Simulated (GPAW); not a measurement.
# GaP: how losses change with momentum transfer

GaP (space group F4̄3m, No. 216), with a = 5.451 Å. GPAW computed the loss function with RPBE in the random-phase approximation, with local fields, on 16 × 16 × 16 k-points and with Lorentzian lines of 0.20 eV full width. Each curve belongs to one momentum that the fast electron hands over, and is widened by a Gaussian of 0.8 eV, much as a spectrometer would do.

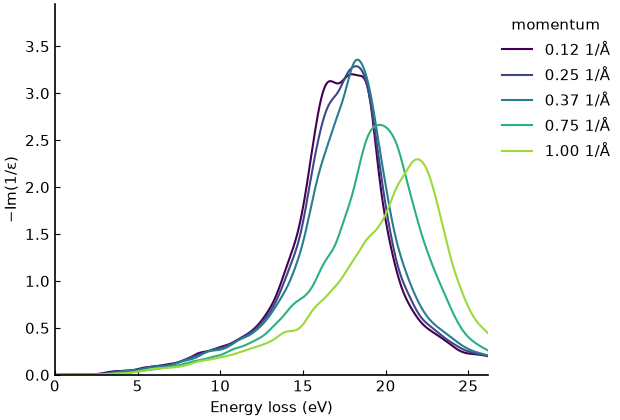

| momentum (1/Å) | highest point (eV) | its height |
| --- | --- | --- |
| 0.12 | 17.9 | 3.20 |
| 0.25 | 18.2 | 3.29 |
| 0.37 | 18.3 | 3.36 |
| 0.75 | 19.7 | 2.66 |
| 1.00 | 21.9 | 2.30 |

The highest point moves up with momentum, from 17.9 to 21.9 eV. Such a step can come from weight that passes from one maximum to another, rather than from one excitation that shifts. The momentum points along a body diagonal of the cube.

Measured cost of this study's runs, whether or not they are used above (GPAW, RPBE, GaP, 2 atoms, cutoff 500 eV), all on 1 thread of AMD EPYC 9R45 (Zen 5), shared host:

| run | k-mesh | local-field cutoff | wall time |
| --- | --- | --- | --- |
| SCF | 7×7×7 | – | 2.2 s |
| states at fixed density | 16×16×16 | – | 23 s |
| loss spectrum | 16×16×16 | 50 eV | 28 s |

Each time is that of one step. Some steps read the files of earlier runs, which need not all be listed here.
